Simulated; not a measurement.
# TaSeS: further runs on the relaxed cell, part 2 of 4

This session takes TaSeS and sets out to see whether it has a gap, which orbitals make up the states near it and how charge is shared and measure the bulk modulus from energies at several volumes.

DFT r2SCAN, scalar-relativistic, plane waves, PAW. The steps go on from the part before.

## Step 6: The cell scaled to 0.97 of its volume

Contents of input.yaml:

```yaml
crystal:
  lattice:
    - [3.4095864286, 0.0, 0.0]
    - [-1.7047932143, 2.9527884636, 0.0]
    - [0.0, 0.0, 6.3091174842]
  atoms:
    - { symbol: Ta, position: [0.0, 0.0, 0.0102489065] }
    - { symbol: Se, position: [0.6666666667, 0.3333333333, 0.7486716992] }
    - { symbol: S, position: [0.3333333333, 0.6666666667, 0.2410793943] }
basis:
  ecutwfc: 500
kpoints:
  mp_grid: { grid: [12, 12, 8] }
hamiltonian:
  xc: r2scan
scf:
  occupations: { method: gaussian, width: 0.1 }
output:
  forces: true
  stress: true
  eigenvalues: true
relax:
  adjacent_minimum: "off"
  f_tol: 0.01
  max_steps: 30
  cell: { stress_tol: 0.1, fix: [volume] }
```

Started as:

```
> dft run input.yaml --threads 1 --pin off --max-ram 2560MiB --backend cpu --events-out ev --progress --plain --runs-dir out
```

The program printed:

```text
Warning: RAYON_NUM_THREADS=1 ignored (pool sized by the plan → 1); use --threads N
Engine: dft, aarch64-unknown-linux-gnu
Pseudopotentials: kind: paw
Pseudopotential: Ta, paw, valence charge 13, recommended cutoff 500 eV (meta_gga), Ta.paw
Pseudopotential: Se, paw, valence charge 16, recommended cutoff 500 eV (meta_gga), Se.paw
Pseudopotential: S, paw, valence charge 6, recommended cutoff 500 eV (meta_gga), S.paw
Functional definition: r2SCAN
  parameter k0 = 0.174
  parameter k1 = 0.065
  parameter a1 = 4.9479
  exchange = r2scan_x(k0 = k0, k1 = k1, a1 = a1)
  correlation = r2scan_c
Crystal: 3 atoms, lattice volume = 63.519 Å³
Basis set: ecut = 500 eV, 1643 PW (Γ), exchange–correlation on 100×100×192 points (64 copies of the dense FFT grid, shifted against one another)
Bands: 22, of which v1, the nominal top of the filled ones, is band 18 counted from 1 (17 counted from 0)
Symmetry: 6 space group operations
Space group: P3m1 (ITA 156), of the structure as read, at distance tolerance 4.0e-5 Å
k-points: 131 of 1152 (time reversal used)
Non-local potential: Ta, projectors of the file, l = 0: 3, l = 1: 2, l = 2: 2, l = 3: 1
Non-local potential: Se, projectors of the file, l = 0: 2, l = 1: 2, l = 2: 3, l = 3: 1
Non-local potential: S, projectors of the file, l = 0: 2, l = 1: 2, l = 2: 2
PAW form: soft (Blöchl's): semilocal exchange-correlation on the pseudo side does not see the compensation charge
PAW frozen core: Ta, regenerated for the run's functional (the file was generated under x = pbe(κ = 0.804, μ = 0.2195149727645171), c = pbe(β = 0.06672455060314922))
PAW frozen core: Se, regenerated for the run's functional (the file was generated under x = pbe(κ = 0.804, μ = 0.2195149727645171), c = pbe(β = 0.06672455060314922))
PAW frozen core: S, regenerated for the run's functional (the file was generated under x = pbe(κ = 0.804, μ = 0.2195149727645171), c = pbe(β = 0.06672455060314922))
PAW one-centre angular grid: Ta, 590 points (default); XC on 160 Gauss nodes
PAW one-centre angular grid: Se, 590 points (default); XC on 160 Gauss nodes
PAW one-centre angular grid: S, 302 points (default); XC on 160 Gauss nodes
Initial density: superposition of atomic densities (neutral atoms: chi_scale 0, normalization atom), corrected by the library's trained network
Initial wavefunctions: pseudopotential atomic-orbital guess
Functional: x = r2scan, c = r2scan; τ floored in thin density (d = 2e-4 eV/Å³)
SCF iter   1: F=—  HF=-16331.324052 eV  |F-HF|=—  |Δ(HF+E_count)|=         —  Δρ=5.62e-3  dr2=4.35e-2  dr2_τ=3.37e-2  ethr=1.77e-3  ⟨swp⟩=5.8  Hψ=13493  notcnv=0
preconditioner: auto → LDOS  [metal: Δε(μ)=0.044 eV  Ē_g=9.175 eV  σ=0.100 eV  W_gap=0.24  n_scr=22 (ndim 8)  ℏωp=19.2 eV  f_vac=0.047  D(μ)=1.49/eV (n_scr^D=4)  β→1.0]
SCF iter   2: F=—  HF=-16331.360986 eV  |F-HF|=—  |Δ(HF+E_count)|=   3.69e-2  Δρ=2.81e-3  dr2=8.68e-3  dr2_τ=9.20e-4  ethr=1.24e-4  ⟨swp⟩=2.0  Hψ=6663  notcnv=0  defer=18
SCF iter   3: F=—  HF=-16331.359535 eV  |F-HF|=—  |Δ(HF+E_count)|=   1.45e-3  Δρ=1.09e-3  dr2=2.01e-3  dr2_τ=2.76e-5  ethr=2.48e-5  ⟨swp⟩=2.0  Hψ=5432  notcnv=0  defer=18
SCF iter   4: F=—  HF=-16331.359361 eV  |F-HF|=—  |Δ(HF+E_count)|=   1.74e-4  Δρ=2.67e-4  dr2=5.81e-5  dr2_τ=7.38e-6  ethr=5.75e-6  ⟨swp⟩=2.5  Hψ=4424  notcnv=0  defer=18
SCF iter   5: F=—  HF=-16331.359367 eV  |F-HF|=—  |Δ(HF+E_count)|=   6.28e-6  Δρ=5.29e-5  dr2=1.34e-6  dr2_τ=1.12e-7  ethr=1.66e-7  ⟨swp⟩=2.0  Hψ=3983  notcnv=0  defer=18
SCF iter   6: F=—  HF=-16331.359368 eV  |F-HF|=—  |Δ(HF+E_count)|=   1.04e-6  Δρ=1.86e-5  dr2=2.25e-7  dr2_τ=1.75e-8  ethr=2.86e-10  ⟨swp⟩=8.3  Hψ=14552  notcnv=0
SCF iter   7: F=-16331.359368 eV  HF=-16331.359368 eV  |F-HF|=2.37e-8  |Δ(HF+E_count)|=   1.22e-7  Δρ=5.56e-6  dr2=1.33e-8  dr2_τ=6.15e-10  ethr=2.86e-10  ⟨swp⟩=5.3  Hψ=11267  notcnv=0
SCF 1 converged in 7 iterations: F = -16331.359368 eV  dr2 = 1.33e-8
relax step   1: F+E_penalty+E_count = -16331.35936806 eV  Δ(F+E_penalty+E_count) = +0.000e0 eV  max|allowed force component| = 4.903e-1 eV/Å  Δτ_max = 0.0000 Å  P = +3.838 GPa  Ω = 63.519 Å³  fix = [volume]  reactions: volume +3.838 GPa  (7 SCF iters, dr2 threshold 1.00e-7 eV, accepted)
Basis set: ecut = 500 eV, 1619 PW (Γ), exchange–correlation on 100×100×192 points (64 copies of the dense FFT grid, shifted against one another)
Initial density: handed on by an earlier stage of this run
Initial wavefunctions: those handed on with the density
iter 1 solved again at ethr=6.58e-5 eV; its pass at ethr=3.10e-3 eV (dr2=2.30e-2 eV) is discarded
SCF iter   1: F=—  HF=-16331.361830 eV  |F-HF|=—  |Δ(HF+E_count)|=         —  Δρ=6.21e-3  dr2=2.08e-2  dr2_τ=4.60e-2  ethr=6.58e-5  ⟨swp⟩=1.4  Hψ=14846  notcnv=0
preconditioner: auto → LDOS  [metal: Δε(μ)=0.007 eV  Ē_g=8.910 eV  σ=0.100 eV  W_gap=0.04  n_scr=22 (ndim 8)  ℏωp=19.2 eV  f_vac=0.025  D(μ)=1.54/eV (n_scr^D=4)  β→1.0]
SCF iter   2: F=—  HF=-16331.361718 eV  |F-HF|=—  |Δ(HF+E_count)|=   1.13e-4  Δρ=3.12e-3  dr2=7.24e-3  dr2_τ=4.68e-4  ethr=5.94e-5  ⟨swp⟩=2.0  Hψ=5633  notcnv=0
SCF iter   3: F=—  HF=-16331.359651 eV  |F-HF|=—  |Δ(HF+E_count)|=   2.07e-3  Δρ=5.49e-4  dr2=2.28e-4  dr2_τ=9.23e-6  ethr=2.07e-5  ⟨swp⟩=2.0  Hψ=4839  notcnv=0
SCF iter   4: F=—  HF=-16331.359739 eV  |F-HF|=—  |Δ(HF+E_count)|=   8.85e-5  Δρ=2.09e-4  dr2=4.39e-5  dr2_τ=1.56e-6  ethr=6.52e-7  ⟨swp⟩=2.0  Hψ=4137  notcnv=0
SCF iter   5: F=—  HF=-16331.359753 eV  |F-HF|=—  |Δ(HF+E_count)|=   1.41e-5  Δρ=5.87e-5  dr2=1.52e-6  dr2_τ=1.92e-7  ethr=1.25e-7  ⟨swp⟩=2.0  Hψ=3793  notcnv=0
SCF iter   6: F=-16331.359756 eV  HF=-16331.359756 eV  |F-HF|=4.55e-8  |Δ(HF+E_count)|=   2.49e-6  Δρ=1.44e-5  dr2=1.28e-7  dr2_τ=4.18e-9  ethr=8.57e-10  ⟨swp⟩=6.9  Hψ=13752  notcnv=0
SCF 2 converged in 6 iterations: F = -16331.359756 eV  dr2 = 1.28e-7
relax step   2: F+E_penalty+E_count = -16331.35975597 eV  Δ(F+E_penalty+E_count) = -3.879e-4 eV  max|allowed force component| = 6.552e-1 eV/Å  Δτ_max = 0.0797 Å  P = -1.662 GPa  Ω = 63.519 Å³  energy of the carried Pulay correction = -5.029e-18 eV  fix = [volume]  reactions: volume -1.662 GPa  (6 SCF iters, dr2 threshold 3.00e-7 eV, accepted)
iter 1 solved again at ethr=1.17e-5 eV; its pass at ethr=3.10e-3 eV (dr2=4.11e-3 eV) is discarded
SCF iter   1: F=—  HF=-16331.372933 eV  |F-HF|=—  |Δ(HF+E_count)|=         —  Δρ=2.49e-3  dr2=3.55e-3  dr2_τ=9.94e-3  ethr=1.17e-5  ⟨swp⟩=2.0  Hψ=13613  notcnv=0
preconditioner: auto → LDOS  [metal: Δε(μ)=0.048 eV  Ē_g=8.970 eV  σ=0.100 eV  W_gap=0.26  n_scr=22 (ndim 8)  ℏωp=19.2 eV  f_vac=0.033  D(μ)=1.59/eV (n_scr^D=10)  β→1.0]
SCF iter   2: F=—  HF=-16331.378333 eV  |F-HF|=—  |Δ(HF+E_count)|=   5.40e-3  Δρ=1.39e-3  dr2=2.15e-3  dr2_τ=3.24e-5  ethr=1.02e-5  ⟨swp⟩=2.0  Hψ=5633  notcnv=0
SCF iter   3: F=—  HF=-16331.377771 eV  |F-HF|=—  |Δ(HF+E_count)|=   5.62e-4  Δρ=2.33e-4  dr2=3.64e-5  dr2_τ=1.63e-6  ethr=6.15e-6  ⟨swp⟩=2.4  Hψ=4362  notcnv=0
SCF iter   4: F=—  HF=-16331.377801 eV  |F-HF|=—  |Δ(HF+E_count)|=   2.93e-5  Δρ=6.88e-5  dr2=2.91e-6  dr2_τ=4.29e-7  ethr=1.04e-7  ⟨swp⟩=2.0  Hψ=4154  notcnv=0
SCF iter   5: F=-16331.377802 eV  HF=-16331.377802 eV  |F-HF|=2.05e-7  |Δ(HF+E_count)|=   1.65e-6  Δρ=1.83e-5  dr2=1.94e-7  dr2_τ=2.24e-8  ethr=8.57e-10  ⟨swp⟩=7.0  Hψ=14104  notcnv=0
SCF 3 converged in 5 iterations: F = -16331.377802 eV  dr2 = 1.94e-7
relax step   3: F+E_penalty+E_count = -16331.37780249 eV  Δ(F+E_penalty+E_count) = -1.805e-2 eV  max|allowed force component| = 5.768e-2 eV/Å  Δτ_max = 0.0349 Å  P = +0.591 GPa  Ω = 63.519 Å³  energy of the carried Pulay correction = -1.676e-18 eV  fix = [volume]  reactions: volume +0.591 GPa  (5 SCF iters, dr2 threshold 3.00e-7 eV, accepted)
iter 1 solved again at ethr=8.46e-7 eV; its pass at ethr=3.10e-3 eV (dr2=2.96e-4 eV) is discarded
SCF iter   1: F=—  HF=-16331.377672 eV  |F-HF|=—  |Δ(HF+E_count)|=         —  Δρ=5.43e-4  dr2=3.07e-4  dr2_τ=5.77e-4  ethr=8.46e-7  ⟨swp⟩=3.0  Hψ=15279  notcnv=0
preconditioner: auto → LDOS  [metal: Δε(μ)=0.044 eV  Ē_g=8.983 eV  σ=0.100 eV  W_gap=0.24  n_scr=22 (ndim 8)  ℏωp=19.2 eV  f_vac=0.033  D(μ)=1.59/eV (n_scr^D=10)  β→1.0]
SCF iter   2: F=—  HF=-16331.378105 eV  |F-HF|=—  |Δ(HF+E_count)|=   4.34e-4  Δρ=2.85e-4  dr2=6.21e-5  dr2_τ=8.76e-6  ethr=8.46e-7  ⟨swp⟩=2.0  Hψ=4199  notcnv=0
SCF iter   3: F=—  HF=-16331.378097 eV  |F-HF|=—  |Δ(HF+E_count)|=   8.71e-6  Δρ=6.89e-5  dr2=3.35e-6  dr2_τ=6.35e-8  ethr=1.77e-7  ⟨swp⟩=2.0  Hψ=3874  notcnv=0
SCF iter   4: F=—  HF=-16331.378098 eV  |F-HF|=—  |Δ(HF+E_count)|=   1.13e-6  Δρ=2.79e-5  dr2=5.97e-7  dr2_τ=8.22e-8  ethr=9.57e-9  ⟨swp⟩=2.0  Hψ=5195  notcnv=0
SCF iter   5: F=-16331.378097 eV  HF=-16331.378097 eV  |F-HF|=1.12e-8  |Δ(HF+E_count)|=   2.38e-7  Δρ=1.02e-5  dr2=4.83e-8  dr2_τ=2.89e-9  ethr=5.94e-10  ⟨swp⟩=6.0  Hψ=12876  notcnv=0
SCF 4 converged in 5 iterations: F = -16331.378097 eV  dr2 = 4.83e-8
relax step   4: F+E_penalty+E_count = -16331.37809746 eV  Δ(F+E_penalty+E_count) = -2.950e-4 eV  max|allowed force component| = 1.193e-2 eV/Å  Δτ_max = 0.0043 Å  P = +0.816 GPa  Ω = 63.519 Å³  fix = [volume]  reactions: volume +0.816 GPa  (5 SCF iters, dr2 threshold 2.08e-7 eV, accepted)
iter 1 solved again at ethr=2.55e-8 eV; its pass at ethr=3.10e-3 eV (dr2=8.93e-6 eV) is discarded
SCF iter   1: F=—  HF=-16331.378101 eV  |F-HF|=—  |Δ(HF+E_count)|=         —  Δρ=9.20e-5  dr2=8.93e-6  dr2_τ=1.20e-5  ethr=2.55e-8  ⟨swp⟩=3.1  Hψ=15548  notcnv=0
preconditioner: auto → LDOS  [metal: Δε(μ)=0.044 eV  Ē_g=8.986 eV  σ=0.100 eV  W_gap=0.24  n_scr=22 (ndim 8)  ℏωp=19.2 eV  f_vac=0.033  D(μ)=1.58/eV (n_scr^D=10)  β→1.0]
SCF iter   2: F=—  HF=-16331.378113 eV  |F-HF|=—  |Δ(HF+E_count)|=   1.19e-5  Δρ=4.80e-5  dr2=1.76e-6  dr2_τ=2.57e-7  ethr=2.55e-8  ⟨swp⟩=2.0  Hψ=4170  notcnv=0
SCF iter   3: F=—  HF=-16331.378112 eV  |F-HF|=—  |Δ(HF+E_count)|=   1.78e-6  Δρ=1.10e-5  dr2=7.94e-8  dr2_τ=2.35e-9  ethr=5.03e-9  ⟨swp⟩=2.0  Hψ=3956  notcnv=0
SCF iter   4: F=—  HF=-16331.378112 eV  |F-HF|=—  |Δ(HF+E_count)|=   2.64e-8  Δρ=4.18e-6  dr2=1.43e-8  dr2_τ=1.36e-9  ethr=2.54e-11  ⟨swp⟩=5.4  Hψ=11955  notcnv=0
SCF iter   5: F=-16331.378112 eV  HF=-16331.378112 eV  |F-HF|=2.29e-10  |Δ(HF+E_count)|=   4.04e-9  Δρ=1.28e-6  dr2=7.41e-10  dr2_τ=5.13e-11  ethr=2.54e-11  ⟨swp⟩=5.0  Hψ=10595  notcnv=0
SCF 5 converged in 5 iterations: F = -16331.378112 eV  dr2 = 7.41e-10
relax step   5: F+E_penalty+E_count = -16331.37811157 eV  Δ(F+E_penalty+E_count) = -1.411e-5 eV  max|allowed force component| = 4.589e-3 eV/Å  Δτ_max = 0.0009 Å  P = +0.761 GPa  Ω = 63.519 Å³  energy of the carried Pulay correction = -5.029e-18 eV  fix = [volume]  reactions: volume +0.761 GPa  (5 SCF iters, dr2 threshold 8.90e-9 eV, accepted)
Basis set: ecut = 500 eV, 1619 PW (Γ), exchange–correlation on 108×108×192 points (64 copies of the dense FFT grid, shifted against one another)
Initial wavefunctions: pseudopotential atomic-orbital guess (no wavefunctions were taken with the density)
iter 1 solved again at ethr=1.20e-7 eV; its pass at ethr=3.10e-3 eV (dr2=4.19e-5 eV) is discarded
SCF iter   1: F=—  HF=-16331.378118 eV  |F-HF|=—  |Δ(HF+E_count)|=         —  Δρ=4.84e-5  dr2=4.87e-8  dr2_τ=2.73e-7  ethr=1.20e-7  ⟨swp⟩=3.1  Hψ=21020  notcnv=0
preconditioner: auto → LDOS  [metal: Δε(μ)=0.044 eV  Ē_g=8.985 eV  σ=0.100 eV  W_gap=0.24  n_scr=22 (ndim 8)  ℏωp=19.2 eV  f_vac=0.035  D(μ)=1.58/eV (n_scr^D=10)  β→1.0]
SCF iter   2: F=—  HF=-16331.378131 eV  |F-HF|=—  |Δ(HF+E_count)|=   1.36e-5  Δρ=1.49e-6  dr2=1.31e-9  dr2_τ=9.63e-11  ethr=1.39e-10  ⟨swp⟩=3.0  Hψ=5662  notcnv=0
SCF iter   3: F=—  HF=-16331.378131 eV  |F-HF|=—  |Δ(HF+E_count)|=  5.24e-10  Δρ=6.42e-7  dr2=5.30e-10  dr2_τ=2.18e-11  ethr=1.00e-12  ⟨swp⟩=7.8  Hψ=13988  notcnv=0
SCF iter   4: F=-16331.378131 eV  HF=-16331.378131 eV  |F-HF|=3.27e-11  |Δ(HF+E_count)|=  6.55e-11  Δρ=2.28e-7  dr2=3.90e-11  dr2_τ=1.47e-12  ethr=1.00e-12  ⟨swp⟩=3.0  Hψ=11080  notcnv=0
SCF 6 converged in 4 iterations: F = -16331.378131 eV  dr2 = 3.90e-11
relax step   6: F+E_penalty+E_count = -16331.37813116 eV  Δ(F+E_penalty+E_count) = -1.959e-5 eV  max|allowed force component| = 4.610e-3 eV/Å  Δτ_max = 0.0000 Å  P = +0.761 GPa  Ω = 63.519 Å³  fix = [volume]  reactions: volume +0.761 GPa  stress off target by 5.71e-3 GPa on what of the cell is left free  SCF on the basis re-selected at this cell (its energy is not comparable with the rows above)  (4 SCF iters)
basis re-selected at this cell: Δ(F+E_penalty+E_count) = -1.959e-5 eV, ΔP = +0.000 GPa vs the last step (what re-selecting the basis moved, of the pressure what is left beyond the Pulay correction that the steps carried, after the strain that the cell walked since its last selection, with what the two solves' SCF thresholds leave and, on support functions, any second-order correction that the steps lacked; it is no measure of the basis error at this ecutwfc). The dense FFT grid was sized anew with the basis: this SCF ran on 27×27×48 points, the steps before it on 25×25×48, so part of this shift can come from that change (see relax.cell in the input reference). This SCF's stress stands 5.71e-3 GPa from its target on what of the cell is left free (relax.cell.stress_tol is 1.00e-1 GPa) and its largest allowed force component is 4.61e-3 eV/Å (relax.f_tol is 1.00e-2 eV/Å): within both
SCF converged after 4 iterations
Free energy (F): -16331.378131 eV
Harris-Foulkes:  -16331.378131 eV  (|F-HF|=3.27e-11)
Internal energy: -16331.370216 eV  (E = F + TS)
E sigma→0 (E₀):  -16331.374173 eV
Entropy (-TS):   -0.007916 eV (-2.639 meV/atom)
Fermi energy:    10.760339 eV
--- Per-component energies (eV) ---
  E_band       = -579.941053
  E_kinetic    = 592.835747
  E_local      = -3910.662131  (includes V_loc(G=0)·N_el)
  E_nonlocal   = -552.900647
  E_hartree    = 1805.682956
  E_xc         = -395.144274
  E_vxc        = -422.879034  (∫ρ·V_xc dr)
  E_paw        = -10957.214151  (= ΣΔE_a)
  E_vpaw       = 81.665075  (= ΣTr[D̂ρ^β])
  E_aug_tail   = -0.000123  (compensation charges beyond the density's cutoff)
  E_vtau       = 20.634124  (kinetic-family band-sum trace: ∫τ·v_τ [+ j·A + Jᵃ·Aᵃ] dr)
  E_ewald      = -2911.336774
  E_core_change = -2.630817  (= ΣΔE_core)
  E_smearing   = -0.007916  (= −TS)
  E_closure    = 0.000000  (closes the sum)
  Σ components = -16331.378131   (vs F -16331.378131, Δ=0.00e0)
--- Forces (eV/Å), atoms counted from 1 ---
  atom   1  Ta    -0.00000000    -0.00000000    -0.00460815
  atom   2  Se    -0.00000000    -0.00000000     0.00119359
  atom   3  S      0.00000000     0.00000000     0.00341940
  max |Σ_I F_I| component: 4.84e-6 eV/Å
--- Stress (GPa, compression-positive) ---
        0.764024       0.000000      -0.000000
        0.000000       0.764024      -0.000000
       -0.000000      -0.000000       0.755461
  P = ⅓ Tr σ = 0.7612 GPa (7.612 kbar)
--- Band table (eV; the first three rows and the last of 131) ---
  k-point 0: bands = ["-60.1360", "-38.0116", "-38.0116", "-38.0002", "-38.0002", "-37.9932", "-25.9280", "-25.9280", "-25.9228", "-4.8767", "-3.1819", "3.7404", "6.7080", "6.7080", "9.1212", "10.2142", "10.2142", "10.8440", "10.8440", "10.8590", "14.6709", "14.6709"]
  k-point 1: bands = ["-60.1360", "-38.0116", "-38.0116", "-38.0002", "-38.0002", "-37.9932", "-25.9280", "-25.9280", "-25.9228", "-4.8481", "-3.2354", "3.8651", "6.7116", "6.7116", "8.7618", "10.1951", "10.1951", "10.8412", "10.8412", "11.0787", "14.7181", "14.7181"]
  k-point 2: bands = ["-60.1360", "-38.0116", "-38.0116", "-38.0002", "-38.0002", "-37.9932", "-25.9279", "-25.9279", "-25.9228", "-4.7714", "-3.3705", "4.2041", "6.7206", "6.7206", "8.0424", "10.1496", "10.1496", "10.8345", "10.8345", "11.4172", "14.8339", "14.8339"]
  k-point 130: bands = ["-60.1250", "-38.0106", "-38.0102", "-38.0006", "-38.0001", "-37.9917", "-26.0904", "-26.0869", "-25.8678", "-2.9315", "-2.7463", "5.1291", "5.1941", "5.3050", "6.7573", "7.0264", "7.0707", "12.0537", "12.0692", "12.1309", "15.4337", "15.7502"]
--- Relaxed structure (5 steps of the walk, 5 accepted, 1 SCFs on fresh bases) ---
  F+E_penalty+E_count = -16331.37813116 eV   max|allowed force component| = 4.610e-3 eV/Å   (the final SCF, on the basis selected at the relaxed cell)
  cell:  # Å, volume = 63.5189 Å³
    - [3.433592872443921, 0.0, 3.511020436563388e-33]
    - [-1.7167964362219605, 2.9735786537896174, -1.0513702852146934e-31]
    - [6.496811530504173e-33, -2.208915920371419e-31, 6.221203741921828]
  atoms:
    - { symbol: Ta, position: [3.7192604167262542e-34, 4.928043735739867e-34, 0.0104795693863027] }
    - { symbol: Se, position: [0.6666666666666667, 0.3333333333333334, 0.7421434811433639] }
    - { symbol: S, position: [0.3333333333333334, 0.6666666666666669, 0.24737694947033334] }
```

Run time: 4.5 min. Hardware: 1 thread of Arm Neoverse V2, shared host; peak memory 0.66 GiB.

The steps of the relaxation:

```csv
step,energy from step 1 (eV/cell),largest force component (eV/Å),pressure (GPa),volume (Å³)
1,0.0000,0.4903,3.84,63.52
2,-0.0004,0.6552,-1.66,63.52
3,-0.0184,0.0577,0.59,63.52
4,-0.0187,0.0119,0.82,63.52
5,-0.0187,0.0046,0.76,63.52
6,-0.0188,0.0046,0.76,63.52
```

Step 1 is the start. Step 6 repeats the geometry before it on a plane-wave basis chosen anew for that cell, so its energy need not be comparable with the rows above.

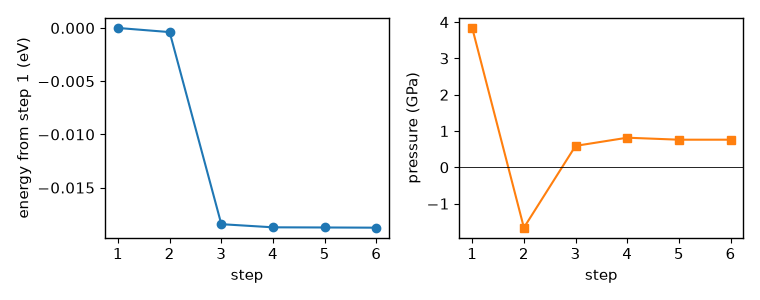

Energy and pressure along the relaxation.

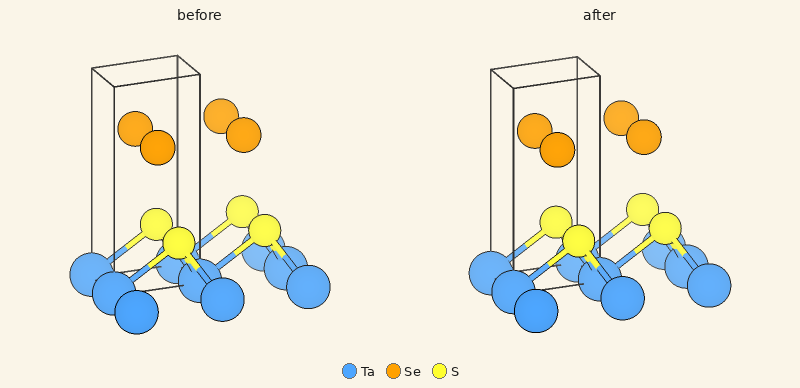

Before and after, at one scale.

|  | before | after | change |
| --- | --- | --- | --- |
| a (Å) | 3.410 | 3.434 | +0.7 % |
| b (Å) | 3.410 | 3.434 | +0.7 % |
| c (Å) | 6.309 | 6.221 | -1.4 % |
| volume (Å³/atom) | 21.17 | 21.17 | 0.0 % |
| shortest distance (Å) | 2.449 | 2.470 | +0.9 % |
| space group (0.01 Å) | P3m1 | P3m1 | same |

Forces and stress were held to the start's 6 operations: a distortion of lower symmetry was not tested.

## Step 7: Variant: hubbard.sites [{species: Ta, l: d, u_eff: 3.0}], hubbard.double_counting amf, occupations.method fermi_dirac, n_extra_bands 16

Contents of input.yaml:

```yaml
crystal:
  lattice:
    - [3.4335928724, 0.0, 0.0]
    - [-1.7167964362, 2.9735786538, 0.0]
    - [0.0, 0.0, 6.2212037419]
  atoms:
    - { symbol: Ta, position: [0.0, 0.0, 0.0104795694] }
    - { symbol: Se, position: [0.6666666667, 0.3333333333, 0.7421434811] }
    - { symbol: S, position: [0.3333333333, 0.6666666667, 0.2473769495] }
basis:
  ecutwfc: 500
kpoints:
  mp_grid: { grid: [12, 12, 8] }
hamiltonian:
  xc: r2scan
  hubbard: { sites: [{ species: Ta, l: d, u_eff: 3.0 }], double_counting: amf }
scf:
  occupations: { method: fermi_dirac, width: 0.1 }
  n_extra_bands: 16
output:
  forces: true
  eigenvalues: true
  stress: true
```

Started as:

```
> dft run input.yaml --threads 1 --pin off --max-ram 2560MiB --backend cpu --events-out ev --progress --plain --runs-dir out
```

The program printed, shortened:

```text
Warning: RAYON_NUM_THREADS=1 ignored (pool sized by the plan → 1); use --threads N
Ta: projections on atomic orbitals take those of the free atom [Kr 4d10 4f14] 5s2 5p6 5d3 6s2, of charge +0.00 (hamiltonian.pseudopotentials.projection_atoms); the dataset's partial waves leave at most 6.0e-5 of an orbital's norm unspanned inside its sphere
[...]
--- Forces (eV/Å), atoms counted from 1 ---
  atom   1  Ta     0.00000000     0.00000000     0.00320567
  atom   2  Se     0.00000000     0.00000000     0.04378489
  atom   3  S      0.00000000     0.00000000    -0.04710604
[...]
--- Stress (GPa, compression-positive) ---
        1.119390       0.000000       0.000000
       -0.000000       1.119390       0.000000
        0.000000       0.000000       0.463874
  P = ⅓ Tr σ = 0.9009 GPa (9.009 kbar)
--- Band table (eV; the first three rows and the last of 131) ---
[...]
Occupation matrices written to <dir>
```

Run time: 79 s. Hardware: 1 thread of Arm Neoverse V2, shared host; peak memory 0.83 GiB.

```
    run     ending                                                         energy change  pressure (GPa)  gap (eV)  force (eV/Å)  cycles     time
 step 6  converged                                                                     0             0.8      0.00          0.00       -  4.5 min
variant  converged  -6.6 meV/atom (σ→0) (Hubbard term changed: no physical gain or loss)             0.9      0.00          0.05      10     79 s
```

Changing the Hubbard U, double counting of the Hubbard term, smearing and band count moves the energy by -6.6 meV/atom (σ→0 values), and the largest force goes from 0.00 to 0.05 eV/Å. The U term adds an energy of its own, so the shift says nothing about which run is better.

[end of part 2 of 4]
